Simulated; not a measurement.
## Geometry relaxation of MnCuO$_{2}$ (part 1 of 2)

- system: MnCuO$_{2}$ (4 atoms in the cell)
- method: DFT, PBE, plane waves, PAW, Ueff = 3.9 eV on Mn d; Ueff = 4 eV on Cu d, spin-polarised

The structure derives from a Materials Project entry.

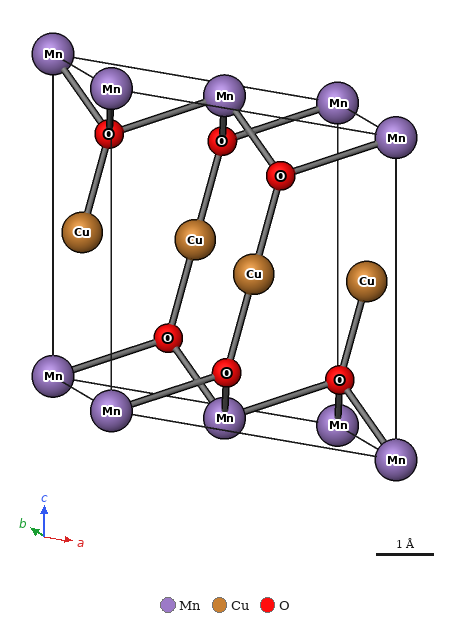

The input geometry (ball-and-stick view of the cell 2 times as large as that of the calculation, set on its symmetry axes, seen slightly off an axis). Near neighbours in the crystal (not all of them lie inside the picture): Mn has 6 O at 1.94 to 2.25 Å; Cu has 2 O at 1.83 Å; O has 1 Cu at 1.83 Å and 3 Mn at 1.94 to 2.25 Å.

Input:
```yaml
crystal:
  lattice:
    - [2.7876207775, -1.44638316, 0.0]
    - [2.7876207775, 1.44638316, 0.0]
    - [-1.4182248592, 0.0, 5.7007968161]
  atoms:
    - { symbol: Mn, position: [0.0, 0.0, 0.0], spin: 3.76 }
    - { symbol: Cu, position: [0.5, 0.5, 0.5], spin: 0.05 }
    - { symbol: O, position: [0.59503922, 0.59503922, 0.82002781] }
    - { symbol: O, position: [0.40496078, 0.40496078, 0.17997219] }
basis:
  ecutwfc: 300
  ecutrho_ratio: 4
kpoints:
  mp_grid: { grid: [8, 8, 4] }
hamiltonian:
  xc: pbe
  hubbard:
    sites:
      - { species: Mn, l: d, u_eff: 3.9 }
      - { species: Cu, l: d, u_eff: 4.0 }
scf:
  occupations: { method: gaussian, width: 0.05 }
  lower_state_search: "off"
output:
  forces: true
  stress: true
  eigenvalues: true
  populations: true
magnetization:
  spin_polarized: true
relax:
  f_tol: 0.04
  max_steps: 40
  cell: { stress_tol: 0.4, fix: [volume] }
checkpoint:
  read: start.run
  write: ck
  compress: false
  write_wavefunctions: false
  write_every: 100000
```

Run as:
```bash
dft run input.yaml --threads 2 --pin off --max-ram 5120MiB --backend cpu --events-out ev --progress --plain --runs-dir out
```

What the program printed:
```
Warning: basis.ecutwfc = 300 eV is below the records' recommended 420 eV, and the density's cutoff is lower with it unless basis.ecutrho_ratio is high enough to keep the records' density cutoff: compare with a run at a higher cutoff
Warning: basis.ecutrho_ratio = 4 (ecutrho = 1200 eV) is below the records' recommended 1680 eV
Warning: checkpoint.read: spin seed differs: saved dc6c92c96ea2…, current 0c1e34949cec…; the loaded state replaces the seed-built initial guess (but the starting_ns of a DFT+U solve that opens without the state's occupation matrices), so the run may converge into the producing seed's basin, or, where the symmetry group that follows from this deck's starting moments and starting_ns does not hold the saved magnetisation, lose that magnetisation at its first build. Where atoms have moved since the state was saved, this difference can also decide whether moments are moved with them. A self-consistent run of this deck without the state starts from its starting moments and, under a DFT+U term, its starting_ns
Mn: projections on atomic orbitals take those of the free atom [Ne] 3s2 3p6 3d5 4s2, of charge +0.00 (hamiltonian.pseudopotentials.projection_atoms); the dataset's partial waves leave at most 9.0e-7 of an orbital's norm unspanned inside its sphere
Cu: projections on atomic orbitals take those of the free atom [Ne] 3s2 3p6 3d10 4s1, of charge +0.00 (hamiltonian.pseudopotentials.projection_atoms); the dataset's partial waves leave at most 2.0e-6 of an orbital's norm unspanned inside its sphere
O: projections on atomic orbitals take those of the free atom [He] 2s2 2p4, of charge +0.00 (hamiltonian.pseudopotentials.projection_atoms); the dataset's partial waves leave at most 1.9e-8 of an orbital's norm unspanned inside its sphere
Engine: dft, aarch64-unknown-linux-gnu
Pseudopotentials: kind: paw
Pseudopotential: Mn, paw, valence charge 15, recommended cutoff 420 eV (normal), Mn.paw
Pseudopotential: Cu, paw, valence charge 19, recommended cutoff 420 eV (normal), Cu.paw
Pseudopotential: O, paw, valence charge 6, recommended cutoff 420 eV (normal), O.paw
Functional definition: PBE
  parameter kappa = 0.804
  parameter beta = 0.06672455060314922
  exchange = pbe_x(kappa = kappa, mu = beta*pi^2/3)
  correlation = pbe_c(beta = beta)
Crystal: 4 atoms, lattice volume = 45.971 Å³
Basis set: ecut = 300 eV, 539 PW (Γ), exchange–correlation on 36×36×72 points (8 copies of the dense FFT grid, shifted against one another)
Bands: 30, of which v1, the nominal top of the filled ones, is band 23 counted from 1 (22 counted from 0)
Symmetry: 4 space group operations
Space group: C2/m (ITA 12), of the structure as read, at distance tolerance 3.6e-5 Å
Magnetic group: BNS 12.58 (UNI 65), of the structure as read, at distance tolerance 3.6e-5 Å
k-points: 78 of 256
Non-local potential: Mn, projectors of the file, l = 0: 3, l = 1: 2, l = 2: 3, l = 3: 1
Non-local potential: Cu, projectors of the file, l = 0: 3, l = 1: 2, l = 2: 3, l = 3: 1
Non-local potential: O, projectors of the file, l = 0: 2, l = 1: 2, l = 2: 1
PAW form: soft (Blöchl's): semilocal exchange-correlation on the pseudo side does not see the compensation charge
PAW one-centre angular grid: Mn, 590 points (default); XC on 64 Gauss nodes
PAW one-centre angular grid: Cu, 590 points (default); XC on 64 Gauss nodes
PAW one-centre angular grid: O, 110 points (default); XC on 64 Gauss nodes
Initial density: read from a saved state, or passed on in memory by an earlier SCF of this step, an earlier step, the calling program or the single point that the run made first
Starting moments: Σ|m| = 3.81 μB on 2 of 4 sites; this step starts from the density that it was given
Initial wavefunctions: pseudopotential atomic-orbital guess
Functional: x = pbe(κ = 0.804, μ = 0.2195149727645171), c = pbe(β = 0.06672455060314922)
iter 1 solved again at ethr=3.25e-8 eV; its pass at ethr=3.10e-3 eV (dr2=1.49e-5 eV) is discarded
SCF iter   1: F=—  HF=-11655.182572 eV  |F-HF|=—  |Δ(HF+E_count)|=         —  Δρ=1.21e-5 (↑7.05e-6 ↓1.21e-5)  dr2=1.81e-8  dr2_m=3.47e-8  M=4.000 μB ∫|m|=4.217 μB  β_m=0.30  ethr=3.25e-8  ⟨swp⟩=3.0  Hψ=28661  notcnv=0
preconditioner: auto → none  [insulator: Δε(μ)=0.461 eV  Ē_g=11.766 eV  σ=0.050 eV  W_gap=1.00  n_scr=16 (ndim 8)  ℏωp=30.0 eV  f_vac=0.033  D(μ)=0.00/eV (n_scr^D=0)  ε∞_Penn≈7.5]
SCF iter   2: F=-11655.182572 eV  HF=-11655.182572 eV  |F-HF|=9.32e-9  |Δ(HF+E_count)|=   6.71e-9  Δρ=8.64e-6 (↑8.64e-6 ↓6.96e-6)  dr2=4.86e-9  dr2_m=2.41e-8  M=4.000 μB ∫|m|=4.217 μB  ethr=3.93e-11  ⟨swp⟩=5.3  Hψ=15393  notcnv=0
SCF 1 converged in 2 iterations: F = -11655.182572 eV  dr2 = 4.86e-9
  greatest PAW one-centre occupation: 1.002 electrons in one spin orbital (limit 2), on the Mn atom at site 0 (counted from 0), in its partial waves of l = 1
relax step   1: F+E_penalty+E_count = -11655.18257172 eV  Δ(F+E_penalty+E_count) = +0.000e0 eV  max|allowed force component| = 2.736e-1 eV/Å  Δτ_max = 0.0000 Å  P = +7.858 GPa  Ω = 45.971 Å³  fix = [volume]  reactions: volume +7.858 GPa  (2 SCF iters, dr2 threshold 1.00e-7 eV, accepted)
Basis set: ecut = 300 eV, 543 PW (Γ), exchange–correlation on 36×36×72 points (8 copies of the dense FFT grid, shifted against one another)
Initial density: handed on by an earlier stage of this run
Initial wavefunctions: those handed on with the density
iter 1 solved again at ethr=1.07e-6 eV; its pass at ethr=3.10e-3 eV (dr2=4.91e-4 eV) is discarded
SCF iter   1: F=—  HF=-11655.188292 eV  |F-HF|=—  |Δ(HF+E_count)|=         —  Δρ=9.39e-4 (↑9.39e-4 ↓7.14e-4)  dr2=4.39e-4  dr2_m=7.80e-5  M=4.000 μB ∫|m|=4.216 μB  β_m=0.30  ethr=1.07e-6  ⟨swp⟩=2.1  Hψ=23053  notcnv=0
preconditioner: auto → none  [insulator: Δε(μ)=0.440 eV  Ē_g=11.750 eV  σ=0.050 eV  W_gap=1.00  n_scr=16 (ndim 8)  ℏωp=30.0 eV  f_vac=0.032  D(μ)=0.00/eV (n_scr^D=0)  ε∞_Penn≈7.5]
SCF iter   2: F=—  HF=-11655.188374 eV  |F-HF|=—  |Δ(HF+E_count)|=   8.20e-5  Δρ=6.17e-4 (↑6.17e-4 ↓3.82e-4)  dr2=8.97e-5  dr2_m=4.45e-5  M=4.000 μB ∫|m|=4.216 μB  β_m=0.38  ethr=9.55e-7  ⟨swp⟩=2.2  Hψ=6359  notcnv=0
SCF iter   3: F=—  HF=-11655.188469 eV  |F-HF|=—  |Δ(HF+E_count)|=   9.50e-5  Δρ=4.09e-4 (↑4.09e-4 ↓2.65e-4)  dr2=4.62e-5  dr2_m=2.08e-5  M=4.000 μB ∫|m|=4.216 μB  β_m=0.53  ethr=1.95e-7  ⟨swp⟩=2.1  Hψ=6922  notcnv=0
SCF iter   4: F=—  HF=-11655.188551 eV  |F-HF|=—  |Δ(HF+E_count)|=   8.20e-5  Δρ=1.24e-4 (↑1.24e-4 ↓7.24e-5)  dr2=9.34e-6  dr2_m=2.44e-6  M=4.000 μB ∫|m|=4.216 μB  β_m=0.52  ethr=1.01e-7  ⟨swp⟩=2.0  Hψ=7110  notcnv=0
SCF iter   5: F=—  HF=-11655.188557 eV  |F-HF|=—  |Δ(HF+E_count)|=   5.35e-6  Δρ=9.55e-5 (↑9.55e-5 ↓5.17e-5)  dr2=6.00e-6  dr2_m=8.57e-7  M=4.000 μB ∫|m|=4.216 μB  β_m=0.54  ethr=2.03e-8  ⟨swp⟩=2.0  Hψ=7182  notcnv=0
SCF iter   6: F=—  HF=-11655.188558 eV  |F-HF|=—  |Δ(HF+E_count)|=   1.04e-6  Δρ=6.45e-5 (↑6.45e-5 ↓6.03e-5)  dr2=3.91e-6  dr2_m=3.01e-7  M=4.000 μB ∫|m|=4.216 μB  β_m=0.47  ethr=1.30e-8  ⟨swp⟩=2.2  Hψ=6599  notcnv=0
SCF iter   7: F=-11655.188557 eV  HF=-11655.188557 eV  |F-HF|=1.43e-8  |Δ(HF+E_count)|=   1.84e-7  Δρ=2.24e-5 (↑2.24e-5 ↓1.52e-5)  dr2=2.16e-7  dr2_m=1.02e-7  M=4.000 μB ∫|m|=4.216 μB  ethr=8.70e-10  ⟨swp⟩=2.3  Hψ=14758  notcnv=0
SCF 2 converged in 7 iterations: F = -11655.188557 eV  dr2 = 2.16e-7
relax step   2: F+E_penalty+E_count = -11655.18855740 eV  Δ(F+E_penalty+E_count) = -5.986e-3 eV  max|allowed force component| = 2.041e-1 eV/Å  Δτ_max = 0.0041 Å  P = +7.061 GPa  Ω = 45.971 Å³  fix = [volume]  reactions: volume +7.061 GPa  (7 SCF iters, dr2 threshold 4.00e-7 eV, accepted)
[... from here on the SCF iterations and repeated set-up lines of each step are left out, up to the last step ...]
SCF 3 converged in 6 iterations: F = -11655.190291 eV  dr2 = 1.33e-7
relax step   3: F+E_penalty+E_count = -11655.19029100 eV  Δ(F+E_penalty+E_count) = -1.734e-3 eV  max|allowed force component| = 1.132e-1 eV/Å  Δτ_max = 0.0042 Å  P = +7.040 GPa  Ω = 45.971 Å³  fix = [volume]  reactions: volume +7.040 GPa  (6 SCF iters, dr2 threshold 4.00e-7 eV, accepted)
SCF 4 converged in 6 iterations: F = -11655.191041 eV  dr2 = 7.35e-8
relax step   4: F+E_penalty+E_count = -11655.19104075 eV  Δ(F+E_penalty+E_count) = -7.498e-4 eV  max|allowed force component| = 3.250e-2 eV/Å  Δτ_max = 0.0053 Å  P = +7.066 GPa  Ω = 45.971 Å³  energy of the carried Pulay correction = -4.658e-15 eV  fix = [volume]  reactions: volume +7.066 GPa  (6 SCF iters, dr2 threshold 4.00e-7 eV, accepted)
SCF 5 converged in 8 iterations: F = -11655.193554 eV  dr2 = 2.18e-10
relax step   5: F+E_penalty+E_count = -11655.19355444 eV  Δ(F+E_penalty+E_count) = -2.514e-3 eV  max|allowed force component| = 3.287e-2 eV/Å  Δτ_max = 0.0000 Å  P = +7.023 GPa  Ω = 45.971 Å³  fix = [volume]  reactions: volume +7.023 GPa  stress off target by 5.69e-1 GPa on what of the cell is left free  SCF on the basis re-selected at this cell (its energy is not comparable with the rows above)  (8 SCF iters)
SCF 6 converged in 8 iterations: F = -11655.193302 eV  dr2 = 1.75e-8
relax step   6: F+E_penalty+E_count = -11655.19330163 eV  Δ(F+E_penalty+E_count) = +2.528e-4 eV  max|allowed force component| = 6.815e-2 eV/Å  Δτ_max = 0.0141 Å  P = +6.721 GPa  Ω = 45.971 Å³  energy of the carried Pulay correction = -3.465e-4 eV  fix = [volume]  reactions: volume +6.721 GPa  (8 SCF iters, dr2 threshold 4.00e-7 eV, accepted)
SCF 7 converged in 7 iterations: F = -11655.193461 eV  dr2 = 5.46e-9
relax step   7: F+E_penalty+E_count = -11655.19346063 eV  Δ(F+E_penalty+E_count) = -1.590e-4 eV  max|allowed force component| = 4.646e-3 eV/Å  Δτ_max = 0.0033 Å  P = +6.827 GPa  Ω = 45.971 Å³  energy of the carried Pulay correction = -7.493e-4 eV  fix = [volume]  reactions: volume +6.827 GPa  (7 SCF iters, dr2 threshold 4.00e-7 eV, accepted)
SCF 8 converged in 7 iterations: F = -11655.197385 eV  dr2 = 6.52e-10
relax step   8: F+E_penalty+E_count = -11655.19738497 eV  Δ(F+E_penalty+E_count) = -3.924e-3 eV  max|allowed force component| = 4.813e-3 eV/Å  Δτ_max = 0.0000 Å  P = +6.844 GPa  Ω = 45.971 Å³  fix = [volume]  reactions: volume +6.844 GPa  stress off target by 6.47e-1 GPa on what of the cell is left free  SCF on the basis re-selected at this cell (its energy is not comparable with the rows above)  (7 SCF iters)
SCF 9 converged in 6 iterations: F = -11655.197133 eV  dr2 = 1.20e-7
relax step   9: F+E_penalty+E_count = -11655.19713318 eV  Δ(F+E_penalty+E_count) = +2.518e-4 eV  max|allowed force component| = 1.951e-3 eV/Å  Δτ_max = 0.0050 Å  P = +6.783 GPa  Ω = 45.971 Å³  energy of the carried Pulay correction = -6.485e-4 eV  fix = [volume]  reactions: volume +6.783 GPa  (6 SCF iters, dr2 threshold 4.00e-7 eV, accepted)
SCF 10 converged in 8 iterations: F = -11655.198228 eV  dr2 = 3.58e-10
relax step  10: F+E_penalty+E_count = -11655.19822792 eV  Δ(F+E_penalty+E_count) = -1.095e-3 eV  max|allowed force component| = 3.117e-3 eV/Å  Δτ_max = 0.0000 Å  P = +6.818 GPa  Ω = 45.971 Å³  fix = [volume]  reactions: volume +6.818 GPa  stress off target by 6.13e-1 GPa on what of the cell is left free  SCF on the basis re-selected at this cell (its energy is not comparable with the rows above)  (8 SCF iters)
SCF 11 converged in 6 iterations: F = -11655.197781 eV  dr2 = 2.34e-8
relax step  11: F+E_penalty+E_count = -11655.19778143 eV  Δ(F+E_penalty+E_count) = +4.465e-4 eV  max|allowed force component| = 7.775e-4 eV/Å  Δτ_max = 0.0043 Å  P = +6.788 GPa  Ω = 45.971 Å³  energy of the carried Pulay correction = -8.105e-4 eV  fix = [volume]  reactions: volume +6.788 GPa  (6 SCF iters, dr2 threshold 4.00e-7 eV, accepted)
SCF 12 converged in 7 iterations: F = -11655.200352 eV  dr2 = 1.05e-9
relax step  12: F+E_penalty+E_count = -11655.20035197 eV  Δ(F+E_penalty+E_count) = -2.571e-3 eV  max|allowed force component| = 9.549e-4 eV/Å  Δτ_max = 0.0000 Å  P = +6.798 GPa  Ω = 45.971 Å³  fix = [volume]  reactions: volume +6.798 GPa  stress off target by 5.58e-1 GPa on what of the cell is left free  SCF on the basis re-selected at this cell (its energy is not comparable with the rows above)  (7 SCF iters)
SCF 13 converged in 6 iterations: F = -11655.199856 eV  dr2 = 2.70e-8
relax step  13: F+E_penalty+E_count = -11655.19985623 eV  Δ(F+E_penalty+E_count) = +4.957e-4 eV  max|allowed force component| = 4.859e-4 eV/Å  Δτ_max = 0.0046 Å  P = +6.761 GPa  Ω = 45.971 Å³  energy of the carried Pulay correction = -8.259e-4 eV  fix = [volume]  reactions: volume +6.761 GPa  (6 SCF iters, dr2 threshold 4.00e-7 eV, accepted)
SCF 14 converged in 6 iterations: F = -11655.198876 eV  dr2 = 7.14e-10
relax step  14: F+E_penalty+E_count = -11655.19887611 eV  Δ(F+E_penalty+E_count) = +9.801e-4 eV  max|allowed force component| = 4.230e-3 eV/Å  Δτ_max = 0.0000 Å  P = +6.796 GPa  Ω = 45.971 Å³  fix = [volume]  reactions: volume +6.796 GPa  stress off target by 4.96e-1 GPa on what of the cell is left free  SCF on the basis re-selected at this cell (its energy is not comparable with the rows above)  (6 SCF iters)
SCF 15 converged in 4 iterations: F = -11655.198487 eV  dr2 = 1.30e-7
relax step  15: F+E_penalty+E_count = -11655.19848695 eV  Δ(F+E_penalty+E_count) = +3.892e-4 eV  max|allowed force component| = 2.200e-3 eV/Å  Δτ_max = 0.0033 Å  P = +6.782 GPa  Ω = 45.971 Å³  energy of the carried Pulay correction = -6.314e-4 eV  fix = [volume]  reactions: volume +6.782 GPa  (4 SCF iters, dr2 threshold 4.00e-7 eV, accepted)
SCF 16 converged in 7 iterations: F = -11655.193064 eV  dr2 = 2.75e-10
relax step  16: F+E_penalty+E_count = -11655.19306355 eV  Δ(F+E_penalty+E_count) = +5.423e-3 eV  max|allowed force component| = 1.572e-3 eV/Å  Δτ_max = 0.0000 Å  P = +6.835 GPa  Ω = 45.971 Å³  fix = [volume]  reactions: volume +6.835 GPa  stress off target by 4.15e-1 GPa on what of the cell is left free  SCF on the basis re-selected at this cell (its energy is not comparable with the rows above)  (7 SCF iters)
SCF 17 converged in 5 iterations: F = -11655.192722 eV  dr2 = 3.80e-7
relax step  17: F+E_penalty+E_count = -11655.19272198 eV  Δ(F+E_penalty+E_count) = +3.416e-4 eV  max|allowed force component| = 1.163e-3 eV/Å  Δτ_max = 0.0033 Å  P = +6.808 GPa  Ω = 45.971 Å³  energy of the carried Pulay correction = -5.408e-4 eV  fix = [volume]  reactions: volume +6.808 GPa  (5 SCF iters, dr2 threshold 4.00e-7 eV, accepted)
iter 1 solved again at ethr=4.05e-8 eV; its pass at ethr=3.10e-3 eV (dr2=1.87e-5 eV) is discarded
SCF iter   1: F=—  HF=-11655.192204 eV  |F-HF|=—  |Δ(HF+E_count)|=         —  Δρ=2.83e-4 (↑2.83e-4 ↓2.82e-4)  dr2=5.59e-6  dr2_m=1.22e-7  M=4.000 μB ∫|m|=4.214 μB  β_m=0.30  ethr=4.05e-8  ⟨swp⟩=3.0  Hψ=28654  notcnv=0
preconditioner: auto → none  [insulator: Δε(μ)=0.444 eV  Ē_g=11.736 eV  σ=0.050 eV  W_gap=1.00  n_scr=16 (ndim 8)  ℏωp=30.0 eV  f_vac=0.033  D(μ)=0.00/eV (n_scr^D=0)  ε∞_Penn≈7.5]
SCF iter   2: F=—  HF=-11655.192785 eV  |F-HF|=—  |Δ(HF+E_count)|=   5.81e-4  Δρ=1.98e-4 (↑1.98e-4 ↓1.97e-4)  dr2=2.60e-6  dr2_m=5.78e-8  M=4.000 μB ∫|m|=4.214 μB  β_m=0.55  ethr=1.21e-8  ⟨swp⟩=1.1  Hψ=4689  notcnv=0
SCF iter   3: F=—  HF=-11655.193315 eV  |F-HF|=—  |Δ(HF+E_count)|=   5.31e-4  Δρ=7.88e-5 (↑7.88e-5 ↓6.37e-5)  dr2=5.48e-6  dr2_m=7.52e-8  M=4.000 μB ∫|m|=4.214 μB  β_m=0.40  ethr=5.65e-9  ⟨swp⟩=2.0  Hψ=6942  notcnv=0  recentre
SCF iter   4: F=—  HF=-11655.193341 eV  |F-HF|=—  |Δ(HF+E_count)|=   2.51e-5  Δρ=9.23e-6 (↑9.23e-6 ↓8.85e-6)  dr2=6.19e-8  dr2_m=3.24e-9  M=4.000 μB ∫|m|=4.214 μB  β_m=0.35  ethr=5.65e-9  ⟨swp⟩=2.0  Hψ=6164  notcnv=0
SCF iter   5: F=—  HF=-11655.193341 eV  |F-HF|=—  |Δ(HF+E_count)|=   2.89e-7  Δρ=4.14e-6 (↑4.14e-6 ↓2.68e-6)  dr2=3.78e-9  dr2_m=2.44e-9  M=4.000 μB ∫|m|=4.214 μB  β_m=0.65  ethr=1.35e-10  ⟨swp⟩=2.0  Hψ=6325  notcnv=0
SCF iter   6: F=—  HF=-11655.193341 eV  |F-HF|=—  |Δ(HF+E_count)|=   1.98e-8  Δρ=3.78e-6 (↑3.78e-6 ↓3.30e-6)  dr2=1.64e-8  dr2_m=3.43e-10  M=4.000 μB ∫|m|=4.214 μB  β_m=0.65  ethr=5.57e-12  ⟨swp⟩=4.0  Hψ=15090  notcnv=0
SCF iter   7: F=-11655.193341 eV  HF=-11655.193341 eV  |F-HF|=2.13e-10  |Δ(HF+E_count)|=   3.36e-9  Δρ=1.39e-6 (↑1.39e-6 ↓9.77e-7)  dr2=1.77e-9  dr2_m=1.21e-10  M=4.000 μB ∫|m|=4.214 μB  ethr=5.57e-12  ⟨swp⟩=2.0  Hψ=16817  notcnv=0
SCF 18 converged in 7 iterations: F = -11655.193341 eV  dr2 = 1.77e-9
relax step  18: F+E_penalty+E_count = -11655.19334086 eV  Δ(F+E_penalty+E_count) = -6.189e-4 eV  max|allowed force component| = 1.904e-3 eV/Å  Δτ_max = 0.0000 Å  P = +6.814 GPa  Ω = 45.971 Å³  fix = [volume]  reactions: volume +6.814 GPa  stress off target by 3.78e-1 GPa on what of the cell is left free  SCF on the basis re-selected at this cell (its energy is not comparable with the rows above)  (7 SCF iters)
```

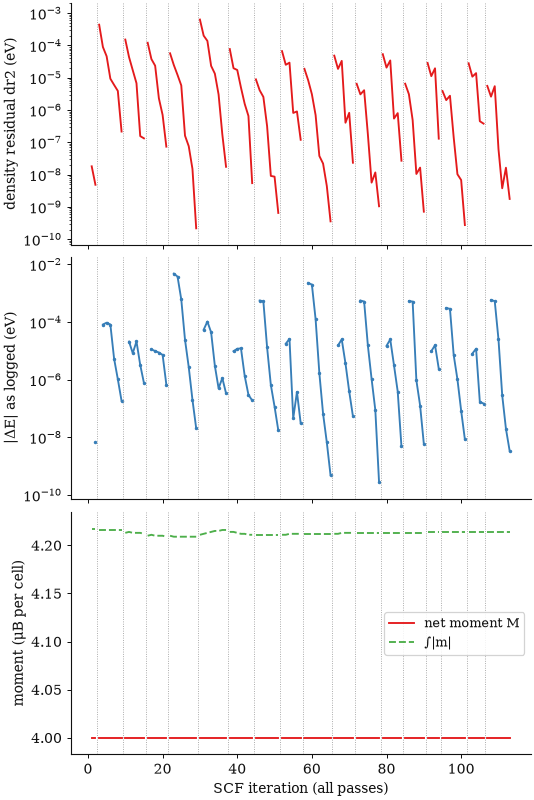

Convergence of the self-consistent field: density residual dr2, size of the energy change and magnetic moment against the SCF iteration. The dotted lines part the SCF passes of the relaxation: geometry steps, rejected trials and re-solves on a re-selected basis. The 18 passes take 2 to 8 iterations each, 113 in all. The net moment stays at 4.0 μB per cell.

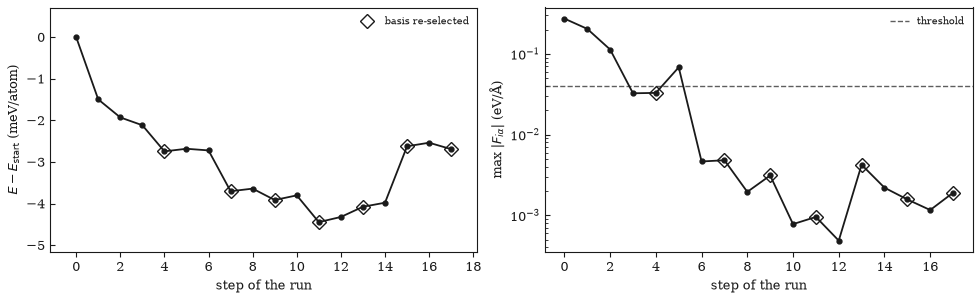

Progress of the relaxation, step by step (the first geometry is step 0 here and step 1 in the log).

Timing: the run behind this (4 atoms in its input) needed 91 s of wall time on 2 threads of Arm Neoverse V1, with a peak memory of 0.46 GiB. The host was shared, and the program was a development build.
